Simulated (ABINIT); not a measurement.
# Beyond one shot: KIO3 (R3)

How far does self-consistency move the gap of KIO3 (R3)?

Main program and level: ABINIT 10.8.3; PBEsol and many-body steps on it, plane waves.

### Step 1. The starting structure

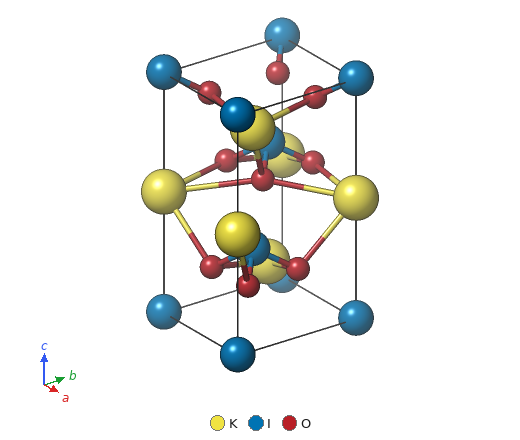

Start, viewed slightly off an axis; potassium yellow, iodine blue, oxygen red. This picture shows the conventional cell, with its axes. Bonds to atoms that aren't drawn are left out. Some periodic images of atoms are drawn too.

The cell and positions are those that the Materials Project relaxed with its own functionals (PBE, PBE+U or r2SCAN), kept fixed. Spin-orbit coupling is left out unless a step names it.

### Step 2. Empty states on the mesh, 2×2×2 mesh, 84 bands

This step: ABINIT 10.8.3; DFT, PBEsol, plane waves, norm-conserving pseudopotentials.

The sums over transitions need many empty states on a uniform mesh; this step solves for them.

Input file run.abi:

```
acell 3*1.0 Angstrom
rprim 
  3.155098949409 1.821597227778 2.678999402088
  -3.155098949409 1.821597227778 2.678999402088
  0.000000000000 -3.643194455506 2.678999402123
ntypat 3
znucl 19 53 8
natom 5
typat 1 2 3 3 3
xred 
  0.505789000000 0.505789000000 0.505789000000
  0.004742000000 0.004742000000 0.004742000000
  0.599984000000 0.035378000000 0.057337000000
  0.035378000000 0.057337000000 0.599984000000
  0.057337000000 0.599984000000 0.035378000000
pp_dirpath "pseudos"
pseudos "K.upf, I.upf, O.upf"
ecut 36
ngkpt 2 2 2
nshiftk 1
shiftk 0 0 0
kptopt 1
chksymbreak 0
iscf -2
irdden 1
istwfk *1
nband 84
nbdbuf 6
tolwfr 1e-09
nstep 60
prtvol 0
indata_prefix "in"
outdata_prefix "out"
tmpdata_prefix "tmp"
```

The run is started by

```console
$ OMP_NUM_THREADS=1 mpirun -n 4 abinit run.abi > log
```

Numbers of over 12 decimals in the logs are rounded to 6 here.

Output:

```text
.Version 10.8.3 of ABINIT. v10.8.2 released Aug 2026.

 Symmetries : space group R3 (#146); Bravais hR (rhombohedral)
[... echo of the input left out ...]
== DATASET  1 ==================================================================
-   mpi_nproc: 4, omp_nthreads: 1 (-1 if OMP is not activated)

--- !DatasetInfo
iteration_state: {dtset: 1, }
dimensions: {natom: 5, nkpt: 4, mband: 84, nsppol: 1, nspinor: 1, nspden: 1, mpw: 6433, }
cutoff_energies: {ecut:  36.0, pawecutdg:  -1.0, }
[...]
1.28392    1.28392    1.29494    1.36028    1.36028    1.36045    1.40649    1.40649
   1.43579    1.44168    1.44168    1.47067    1.47067    1.49742    1.50639    1.52910
   1.52910    1.54032    1.54032    1.55803
 prteigrs : prtvol=0 or 1, do not print more k-points.

== END DATASET(S) ==============================================================
================================================================================

 -outvars: echo values of variables after computation  --------
            nband          84
             nkpt           4
          spgroup         146
 [... the other variables as echoed above ...]

 Calculation completed.
```

Wall time 20 s (4 MPI ranks of Arm Neoverse V1, shared host); peak memory 0.33 GiB.

Numbers from this step:

```yaml
gap: 2.457 eV
k_of_the_valence_top: 0.5, 0.5, 0.5
k_of_the_conduction_bottom: 0.5, 0.5, 0.5
least_direct_gap: 2.457 eV
k_points_computed: 4
lowest_point_of_the_top_converged_band_above_the_valence_top: 38.83 eV
```

On this mesh the gap is 2.457 eV.

The density comes from a self-consistent run that is not shown.

### Step 3. Screening, 2×2×2 mesh, 78 bands, screening to 106.1 eV

The RPA dielectric matrix is built and inverted for each q.

This step: RPA screening on PBEsol, plane waves, norm-conserving pseudopotentials.

Changes to run.abi since step 2:

```diff
@@ -23,10 +23,11 @@
 chksymbreak 0
-iscf -2
-irdden 1
 istwfk *1
-nband 84
-nbdbuf 6
-tolwfr 1e-09
-nstep 60
-prtvol 0
+occopt 1
+irdwfk 1
+optdriver 3
+nband 78
+ecuteps 3.9
+inclvkb 2
+awtr 1
+symchi 1
 indata_prefix "in"
```

Output:

```text
.Version 10.8.3 of ABINIT. v10.8.2 released Aug 2026.

 Symmetries : space group R3 (#146); Bravais hR (rhombohedral)
[... echo of the input left out ...]
== DATASET  1 ==================================================================
-   mpi_nproc: 4, omp_nthreads: 1 (-1 if OMP is not activated)

--- !DatasetInfo
iteration_state: {dtset: 1, }
dimensions: {natom: 5, nkpt: 4, mband: 78, nsppol: 1, nspinor: 1, nspden: 1, mpw: 6433, }
cutoff_energies: {ecut:  36.0, pawecutdg:  -1.0, }
electrons: {nelect:   3.40000000E+01, charge:   0.00000000E+00, occopt:   1.00000000E+00, tsmear:   1.00000000E-02, }

 SCREENING: Calculation of the susceptibility and dielectric matrices

 Based on a program developped by R.W. Godby, V. Olevano, G. Onida, and L. Reining.
 Incorporated in ABINIT by V. Olevano, G.-M. Rignanese, and M. Torrent.
.Using double precision arithmetic ; gwpc =  8

[... cell and pseudopotentials left out ...]
--------------------------------------------------------------------------------

 ==== K-mesh for the wavefunctions ====
 Number of points in the irreducible wedge :     4
[... list of points left out ...]
 Together with  3 symmetry operations and time-reversal symmetry
 yields     8 points in the full Brillouin Zone.

 ==== Q-mesh for the screening function ====
 Number of points in the irreducible wedge :     4
[... list of points left out ...]
 Together with  3 symmetry operations and time-reversal symmetry
 yields     8 points in the full Brillouin Zone.

 setmesh: FFT mesh size selected  =    32x   32x   32
          total number of points  =        32768

 vcoul_init : cutoff-mode = AUXILIARY_FUNCTION
 q-points for optical limit:   1
     1)      0.000010    0.000020    0.000030

- screening: taking advantage of time-reversal symmetry
- Maximum band index for partially occupied states nbvw = 17
- Remaining bands to be divided among processors   nbcw = 61
- Number of bands treated by each node ~15

 Number of electrons calculated from density =   34.0000; Expected =   34.0000
 average of density, n =  0.054537
 r_s =    1.6358
 omega_plasma =   22.5269 [eV]

 calculating chi0 at frequencies [eV] :
  1    0.000000E+00    0.000000E+00
  2    0.000000E+00    2.252694E+01

--------------------------------------------------------------------------------
  q-point number  1        q = ( 0.000000, 0.000000, 0.000000) [r.l.u.]
--------------------------------------------------------------------------------
[... chi0 elements left out ...]
 For q-point:  0.000010 0.000020 0.000030
  dielectric constant =   4.2863
  dielectric constant without local fields =   5.0708

  Average fulfillment of the sum rule on Im[epsilon] for q-point    1 :     48.96  [%]
[... wings left out ...]
  q-point number  2        q = ( 0.500000, 0.000000, 0.000000) [r.l.u.]
--------------------------------------------------------------------------------
[... chi0 elements left out ...]
  Average fulfillment of the sum rule on Im[epsilon] for q-point    2 :     57.90  [%]

 [... 2 further q-points ...]
```

Wall time 11 s (4 MPI ranks); peak memory 0.71 GiB; 44 s of CPU time.

Numbers from this step:

```yaml
eps_infinity_with_local_fields_on_this_mesh_along_the_program_s_q_direction: 4.286
the_same_without_local_fields: 5.071
plasma_frequency: 22.53 eV
plane_waves_in_the_screening_matrix: 251
```

Local fields lower ε∞ by 15 %. On a Γ-centred mesh this coarse the value itself is usually too large, while a short band sum pulls it down.

### Step 4. G0W0

The self-energy is evaluated for the states that the input lists, and the levels follow from it, in one-shot runs by the linearised quasiparticle equation.

This step: G0W0 on PBEsol, plane waves, norm-conserving pseudopotentials.

Changes to run.abi since step 3:

```diff
@@ -26,8 +26,17 @@
 irdwfk 1
-optdriver 3
+optdriver 4
 nband 78
+gwcalctyp 0
+ecutsigx 36
+symsigma 1
+nkptgw 2
+kptgw 
+  0.5000000000 0.5000000000 0.5000000000
+  0.0000000000 0.0000000000 0.0000000000
+bdgw 
+  16 19
+  15 20
 ecuteps 3.9
-inclvkb 2
-awtr 1
-symchi 1
+irdscr 1
+ppmodel 1
 indata_prefix "in"
```

Output:

```text
.Version 10.8.3 of ABINIT. v10.8.2 released Aug 2026.

 Symmetries : space group R3 (#146); Bravais hR (rhombohedral)
[... echo of the input left out ...]
== DATASET  1 ==================================================================
-   mpi_nproc: 4, omp_nthreads: 1 (-1 if OMP is not activated)

--- !DatasetInfo
iteration_state: {dtset: 1, }
dimensions: {natom: 5, nkpt: 4, mband: 78, nsppol: 1, nspinor: 1, nspden: 1, mpw: 6433, }
cutoff_energies: {ecut:  36.0, pawecutdg:  -1.0, }
electrons: {nelect:   3.40000000E+01, charge:   0.00000000E+00, occopt:   1.00000000E+00, tsmear:   1.00000000E-02, }

 SIGMA: Calculation of the GW corrections

 Based on a program developped by R.W. Godby, V. Olevano, G. Onida, and L. Reining.
 Incorporated in ABINIT by V. Olevano, G.-M. Rignanese, and M. Torrent.
.Using double precision arithmetic ; gwpc =  8

[... cell and pseudopotentials left out ...]
--------------------------------------------------------------------------------

 ==== K-mesh for the wavefunctions ====
 Number of points in the irreducible wedge :     4
[... list of points left out ...]
 Together with  3 symmetry operations and time-reversal symmetry
 yields     8 points in the full Brillouin Zone.

 ==== Q-mesh for screening function ====
 Number of points in the irreducible wedge :     4
[... list of points left out ...]
 Together with  3 symmetry operations and time-reversal symmetry
 yields     8 points in the full Brillouin Zone.

 vcoul_init : cutoff-mode = AUXILIARY_FUNCTION
 q-points for optical limit:   1
     1)      0.000010    0.000020    0.000030
 setmesh: FFT mesh size selected  =    48x   48x   48
          total number of points  =       110592

 Number of electrons calculated from density =   34.0000; Expected =   34.0000
 average of density, n =  0.054537
 r_s =    1.6358
 omega_plasma =   22.5269 [eV]

 === KS Band Gaps ===
  >>>> For spin  1
   Minimum direct gap =   2.4574 [eV], located at k-point      :   0.5000  0.5000  0.5000
   Fundamental gap    =   2.4574 [eV], Top of valence bands at :   0.5000  0.5000  0.5000
                                       Bottom of conduction at :   0.5000  0.5000  0.5000
 SIGMA fundamental parameters:
 PLASMON POLE MODEL  1
 number of plane-waves for SigmaX                 6433
 number of plane-waves for SigmaC and W            251
 number of plane-waves for wavefunctions          6433
 number of bands                                    78
 number of independent spin polarizations            1
 number of spinorial components                      1
 number of k-points in IBZ                           4
 number of q-points in IBZ                           4
 number of symmetry operations                       3
 number of k-points in BZ                            8
 number of q-points in BZ                            8
 number of frequencies for dSigma/dE                 9
 frequency step for dSigma/dE [eV]                0.25
 number of omega for Sigma on real axis              0
 max omega for Sigma on real axis  [eV]           0.00
 zcut for avoiding poles [eV]                     0.10

 EPSILON^-1 parameters (SCR file):
 dimension of the eps^-1 matrix on file            251
 dimension of the eps^-1 matrix used               251
 number of plane-waves for wavefunctions          6433
 number of bands                                    78
 number of q-points in IBZ                           4
 number of frequencies                               2
 number of real frequencies                          1
 number of imag frequencies                          1

 matrix elements of self-energy operator (all in [eV])

 Perturbative Calculation

--- !SelfEnergy_ee
iteration_state: {dtset: 1, }
kpoint     : [   0.500,    0.500,    0.500, ]
spin       : 1
KS_gap     :    2.457
QP_gap     :    4.195
Delta_QP_KS:    1.738
data: !SigmaeeData |
     Band     E0 <VxcDFT>   SigX SigC(E0)      Z dSigC/dE  Sig(E)    E-E0       E
       16   1.318 -19.348 -24.620   4.984   0.756  -0.323 -19.566  -0.218   1.100
       17   1.914 -16.956 -20.562   3.248   0.786  -0.273 -17.236  -0.281   1.633
       18   4.371 -13.616  -9.527  -2.292   0.811  -0.233 -12.159   1.457   5.828
       19   4.371 -13.616  -9.527  -2.292   0.811  -0.233 -12.159   1.457   5.828

--- !SelfEnergy_ee
iteration_state: {dtset: 1, }
kpoint     : [   0.000,    0.000,    0.000, ]
spin       : 1
KS_gap     :    5.973
QP_gap     :    7.273
Delta_QP_KS:    1.301
data: !SigmaeeData |
     Band     E0 <VxcDFT>   SigX SigC(E0)      Z dSigC/dE  Sig(E)    E-E0       E
       15   0.613 -18.621 -23.990   4.932   0.756  -0.323 -18.951  -0.330   0.283
       16   0.613 -18.621 -23.990   4.932   0.756  -0.323 -18.951  -0.330   0.283
       17   0.870 -18.685 -24.138   5.048   0.755  -0.325 -18.991  -0.306   0.564
       18   6.843  -9.380  -5.052  -3.148   0.843  -0.186  -8.385   0.995   7.837
       19   8.373 -16.604 -10.953  -3.044   0.787  -0.271 -14.553   2.050  10.424
       20   8.373 -16.604 -10.953  -3.044   0.787  -0.271 -14.553   2.050  10.424

== END DATASET(S) ==============================================================
================================================================================

 -outvars: echo values of variables after computation  --------
           etotal      0.0000000000E+00
            nband          78
             nkpt           4
          spgroup         146
 [... the other variables as echoed above ...]

 Calculation completed.
```

Elapsed: 6.1 s, on 4 MPI ranks; peak memory 0.55 GiB; 24 s of CPU time.

This step gave:

| Property | Result |
| --- | --- |
| G0W0 gap on the points computed | 4.195 eV |
| starting gap on the mesh | 2.457 eV |
| k of the valence top | 0.5, 0.5, 0.5 |
| k of the conduction bottom | 0.5, 0.5, 0.5 |
| Z at the valence top | 0.786 |
| Z at the conduction bottom | 0.811 |
| least direct G0W0 gap on the computed points | 4.195 eV |

The gap on the mesh goes from 2.46 eV to 4.20 eV, a correction of +1.74 eV.

### Step 5. evGW0, cycle 1

This step: evGW0 on PBEsol, plane waves, norm-conserving pseudopotentials.

Changes to run.abi since step 4:

```diff
@@ -28,12 +28,16 @@
 nband 78
-gwcalctyp 0
+gwcalctyp 10
 ecutsigx 36
 symsigma 1
-nkptgw 2
+nkptgw 4
 kptgw 
+  0.0000000000 0.0000000000 0.0000000000
+  0.5000000000 0.0000000000 0.0000000000
+  0.5000000000 0.5000000000 0.0000000000
   0.5000000000 0.5000000000 0.5000000000
-  0.0000000000 0.0000000000 0.0000000000
 bdgw 
-  16 19
-  15 20
+  9 21
+  9 21
+  9 21
+  9 21
 ecuteps 3.9
```

Output:

```text
.Version 10.8.3 of ABINIT. v10.8.2 released Aug 2026.

 Symmetries : space group R3 (#146); Bravais hR (rhombohedral)
[... echo of the input left out ...]
== DATASET  1 ==================================================================
-   mpi_nproc: 4, omp_nthreads: 1 (-1 if OMP is not activated)

--- !DatasetInfo
iteration_state: {dtset: 1, }
dimensions: {natom: 5, nkpt: 4, mband: 78, nsppol: 1, nspinor: 1, nspden: 1, mpw: 6433, }
cutoff_energies: {ecut:  36.0, pawecutdg:  -1.0, }
electrons: {nelect:   3.40000000E+01, charge:   0.00000000E+00, occopt:   1.00000000E+00, tsmear:   1.00000000E-02, }

 SIGMA: Calculation of the GW corrections

 Based on a program developped by R.W. Godby, V. Olevano, G. Onida, and L. Reining.
 Incorporated in ABINIT by V. Olevano, G.-M. Rignanese, and M. Torrent.
.Using double precision arithmetic ; gwpc =  8

[... cell and pseudopotentials left out ...]
--------------------------------------------------------------------------------

 ==== K-mesh for the wavefunctions ====
 Number of points in the irreducible wedge :     4
[... list of points left out ...]
 Together with  3 symmetry operations and time-reversal symmetry
 yields     8 points in the full Brillouin Zone.

 ==== Q-mesh for screening function ====
 Number of points in the irreducible wedge :     4
[... list of points left out ...]
 Together with  3 symmetry operations and time-reversal symmetry
 yields     8 points in the full Brillouin Zone.

 vcoul_init : cutoff-mode = AUXILIARY_FUNCTION
 q-points for optical limit:   1
     1)      0.000010    0.000020    0.000030
 setmesh: FFT mesh size selected  =    48x   48x   48
          total number of points  =       110592

 Number of electrons calculated from density =   34.0000; Expected =   34.0000
[...]
--- !SelfEnergy_ee
iteration_state: {dtset: 1, }
kpoint     : [   0.500,    0.500,    0.000, ]
spin       : 1
KS_gap     :    3.626
QP_gap     :    5.431
Delta_QP_KS:    1.805
data: !SigmaeeData |
     Band     E_DFT   <VxcDFT>   E(N-1)  <Hhartree>   SigX  SigC[E(N-1)]    Z     dSigC/dE  Sig[E(N)]  DeltaE  E(N)_pert E(N)_diago
[...]
--- !SelfEnergy_ee
iteration_state: {dtset: 1, }
kpoint     : [   0.500,    0.500,    0.500, ]
spin       : 1
KS_gap     :    2.457
QP_gap     :    4.195
Delta_QP_KS:    1.738
data: !SigmaeeData |
     Band     E_DFT   <VxcDFT>   E(N-1)  <Hhartree>   SigX  SigC[E(N-1)]    Z     dSigC/dE  Sig[E(N)]  DeltaE  E(N)_pert E(N)_diago
[...]
20     5.659   -15.073     5.659    20.733   -10.035    -2.756     0.808    -0.237   -13.229     1.845     7.504     7.941
       21     9.944    -8.209     9.944    18.153    -3.517    -3.412     0.848    -0.179    -7.124     1.085    11.029    11.224

 New Fermi energy :        1.419265E-01 Ha ,    3.862015E+00 eV

 === QP Band Gaps ===
  >>>> For spin  1
   Minimum direct gap =   4.6118 [eV], located at k-point      :   0.5000  0.5000  0.5000
   Fundamental gap    =   4.6118 [eV], Top of valence bands at :   0.5000  0.5000  0.5000
                                       Bottom of conduction at :   0.5000  0.5000  0.5000

 writing QP data on file : out_QPS

 Convergence of QP corrections
 >>>>> For spin  1 <<<<<
.  kptgw no:  1; Maximum DeltaE = (  -0.319  -0.000) for band index: 13
.  kptgw no:  2; Maximum DeltaE = (  -0.395   0.004) for band index: 12
.  kptgw no:  3; Maximum DeltaE = (  -0.472   0.007) for band index: 12
.  kptgw no:  4; Maximum DeltaE = (  -0.480   0.003) for band index: 12

== END DATASET(S) ==============================================================
================================================================================

 -outvars: echo values of variables after computation  --------
           etotal      0.0000000000E+00
            nband          78
             nkpt           4
          spgroup         146
 [... the other variables as echoed above ...]

 Calculation completed.
```

The job ended after 26 s (4 MPI ranks; peak memory 0.91 GiB).

This step gave:

* quasiparticle gap on the mesh: 4.612 eV
* gap of the density functional on the mesh: 2.457 eV
* k of the valence top: 0.5, 0.5, 0.5
* k of the conduction bottom: 0.5, 0.5, 0.5
* Z at the valence top: 0.786
* Z at the conduction bottom: 0.811
* least direct quasiparticle gap on the computed points: 4.612 eV

Against G0W0 in ABINIT (2×2×2 mesh, 78 bands, screening to 106.1 eV, Godby-Needs plasmon pole), the gap moves by +0.417 eV. This first cycle still uses the starting levels; it takes the full correction, at all points of the mesh, and its linearised value is 4.195 eV.

### Step 6. evGW0, cycle 2

The corrected levels of the last cycle go back in.

Changes to run.abi since step 5:

```diff
@@ -45,2 +45,3 @@
 ppmodel 1
+irdqps 1
 indata_prefix "in"
```

Output:

```text
.Version 10.8.3 of ABINIT. v10.8.2 released Aug 2026.

 Symmetries : space group R3 (#146); Bravais hR (rhombohedral)
[... echo of the input left out ...]
== DATASET  1 ==================================================================
-   mpi_nproc: 4, omp_nthreads: 1 (-1 if OMP is not activated)

--- !DatasetInfo
iteration_state: {dtset: 1, }
dimensions: {natom: 5, nkpt: 4, mband: 78, nsppol: 1, nspinor: 1, nspden: 1, mpw: 6433, }
cutoff_energies: {ecut:  36.0, pawecutdg:  -1.0, }
[...]
.  kptgw no:  2; Maximum DeltaE = (   0.088  -0.003) for band index: 11
.  kptgw no:  3; Maximum DeltaE = (   0.053   0.003) for band index: 12
.  kptgw no:  4; Maximum DeltaE = (   0.062   0.003) for band index: 12

== END DATASET(S) ==============================================================
================================================================================

 -outvars: echo values of variables after computation  --------
           etotal      0.0000000000E+00
            nband          78
             nkpt           4
          spgroup         146
 [... the other variables as echoed above ...]

 Calculation completed.
```

It took 26 s on 4 MPI ranks; peak memory 0.91 GiB.

Numbers from this step:

```
quasiparticle gap on the mesh                         : 4.379 eV
gap of the density functional on the mesh             : 2.457 eV
k of the valence top                                  : 0.5, 0.5, 0.5
k of the conduction bottom                            : 0.5, 0.5, 0.5
least direct quasiparticle gap on the computed points : 4.379 eV
```

Against the cycle before, the gap moves by −0.233 eV.

(Part 1 of 3 ends here.)

[Paths, hosts, dates, memory and timing lines, banners, echoed tables and standing remarks are left out of the program output.]

[Logs are printed without paths, hosts, clocks, repeated set-up lines and the standing remarks that a program may print on its own settings, such as how far it seeks lower states.]

[Runs of the session that timed out or met a known fault of the program may be left out.]

[Hosts, paths, dates, database ids (printed as entryN), source tags and the programs' standing remarks are cut or masked in the printed files.]

[G0W0 gaps are taken among the corrected bands and points alone; a level outside them can change the order at an edge.]

[Where the unnamed code stands beside ABINIT at settings called matched, ABINIT's density can come from a denser mesh and the files from another edition; pairs whose starting gaps differed by over 0.03 eV were left out, so agreement reads better than it is.]
